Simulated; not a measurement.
# Ti3Se4: single-point calculation

System: Ti3Se4.
Method: RKS r2SCAN-D4/def2-TZVP.

The geometry comes from this level: PBE-D4/def2-SVP.

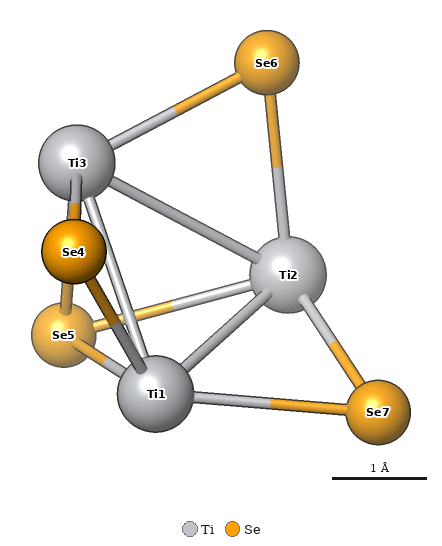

Figure 1. The structure as given in the input (ball-and-stick view, seen at a tilt; atoms are numbered from 1 in the order of the input). Sticks mark near contacts. Bond lengths as drawn: Se–Ti 2.37 to 2.52 Å and Ti–Ti 2.66 to 2.88 Å.

**Input**
```yaml
crystal:
  periodic: [false, false, false]
  atoms:
    - {symbol: Ti, position_ang: [-1.096837, -0.642516, 0.795520]}
    - {symbol: Ti, position_ang: [1.348145, 0.400054, 0.844386]}
    - {symbol: Ti, position_ang: [0.036963, -0.372536, -1.601272]}
    - {symbol: Se, position_ang: [-2.276823, -0.026313, -1.210206]}
    - {symbol: Se, position_ang: [0.937595, -1.973903, 0.117350]}
    - {symbol: Se, position_ang: [1.436817, 1.529142, -1.257435]}
    - {symbol: Se, position_ang: [-0.385870, 1.086084, 2.311647]}
basis:
  gaussian: {orbitals: def2-TZVP, initial_orbitals: start.molden}
hamiltonian: {xc: r2scan, dispersion: d4}
scf: {omitted_lower_state_checks: [starts]}
output: {orbitals: {seedname: orbitals}}
```

Run on 4 threads of Arm Neoverse V1, 23 GiB of memory available, shared host.

Command:
```bash
dft run in.yaml --threads 4 --pin off --events-out ev --progress --plain --max-ram 6963MiB
```

**Log**
```
Functional definition: r2SCAN
  name "r2SCAN"
  cite "Furness, Kaplan, Ning, Perdew & Sun, J. Phys. Chem. Lett. 11, 8208 (2020) doi:10.1021/acs.jpclett.0c02405"
  cite "Furness, Kaplan, Ning, Perdew & Sun, J. Phys. Chem. Lett. 11, 9248 (2020) doi:10.1021/acs.jpclett.0c03077"
  parent r2scan
  parameter k0 = 0.174
  parameter k1 = 0.065
  parameter a1 = 4.9479
  exchange = r2scan_x(k0 = k0, k1 = k1, a1 = a1)
  correlation = r2scan_c
these checks for a lower state are left out or cut short: starts
2787 factors; their error is unknown
mean field evaluation 1: about -330750.3893 eV, gradient 1.4e1 eV
mean field evaluation 2: about -330750.6431 eV, gradient 5.0e-1 eV
mean field evaluation 4: about -330750.5283 eV, gradient 1.5e-1 eV
mean field evaluation 8: about -330750.5283 eV, gradient 1.5e-5 eV
mean field -330750.52831792 eV, -12154.8577249233 hartree, gradient 1.5e-5 eV, S^2 0.000000; 0 other end points of the search recorded, 0 dependent functions left out
reference -330750.52833214 eV, -12154.8577254460 hartree; 101, 101 occupied and 226, 226 virtual orbitals, 2787 factors
Total energy: -330750.62532901 eV, -12154.8612900151 hartree
Checks for a lower state left out: starts
```

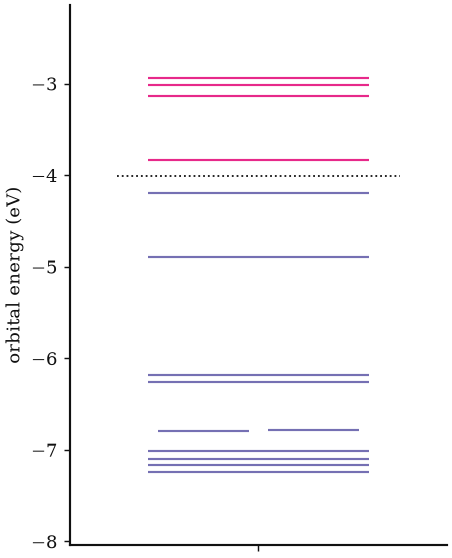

Figure 2. Orbital energies near the frontier; the dotted line parts filled from empty levels, and levels within 0.02 eV of each other stand side by side. Highest filled −4.19 eV, lowest empty −3.83 eV, 0.36 eV apart.

**Key numbers**

```tsv
quantity	value
outcome	converged
total energy	−330750.6253 eV
mean-field energy	−330750.5283 eV
dispersion energy	−0.0970 eV
SCF solution under orbital rotations	stable
HOMO	−4.19 eV
LUMO	−3.83 eV
wall time	30 s (CPU time 1.9 min)
peak memory	1 GiB
```
